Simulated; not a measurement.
# CsBr: from ε₂ to the dielectric constant ε∞

CsBr, cubic, space group Pm3̄m (No. 221), with a = 4.286 Å. The program computed the response with PBEsol, from independent transitions between the bands, on a mesh of 8 × 8 × 8 k-points with the bands interpolated in between, with Gaussian lines of 0.17 eV full width.

By the Kramers–Kronig relation, ε₂ at all energies fixes ε₁ at zero, which with the ions held still is ε∞.

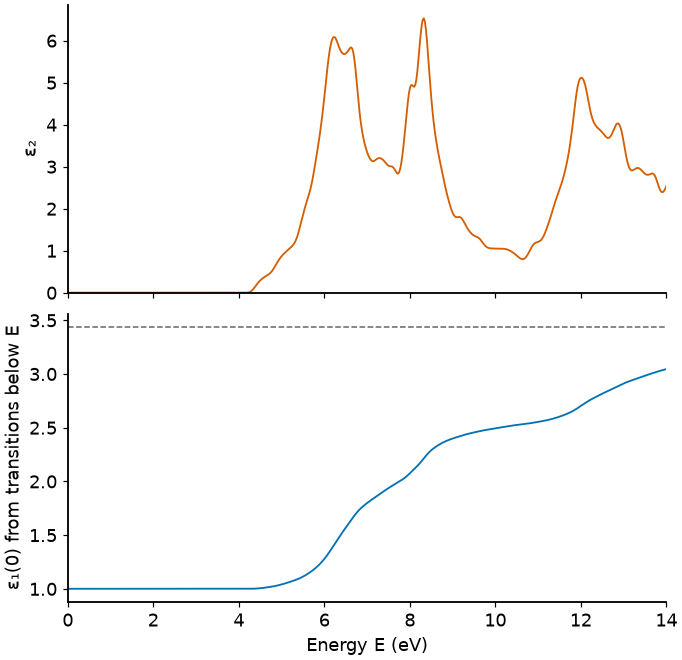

The lower curve adds up the transitions by ε₁(0) = 1 + (2/π) ∫ ε₂(E)/E dE, from zero to the energy on the axis. The dashed line marks where the run's own curve of ε₁ starts, 3.44. Half of what exceeds 1 is reached at 8.3 eV; transitions above 10 eV add 0.94. The integral ends at 3.04; the missing 0.39 belongs to transitions beyond the plot. Weighted with E instead of 1/E, the same integral counts electrons: up to 14 eV it comes to 9.2 electrons for each CsBr.

Local fields, left out here, as a rule lower ε∞. The attraction between electron and hole is left out; with a gap this wide it binds excitons that shape the first part of a measured spectrum. PBEsol as a rule gives too small a gap, and with it too large a dielectric constant.

Run time: 7.6 s on 4 threads of Arm Neoverse V2, shared host (SCF, optical response and bands, PBEsol, CsBr, 2 atoms, k-mesh 5×5×5, cutoff 420 eV, dense mesh 8×8×8).
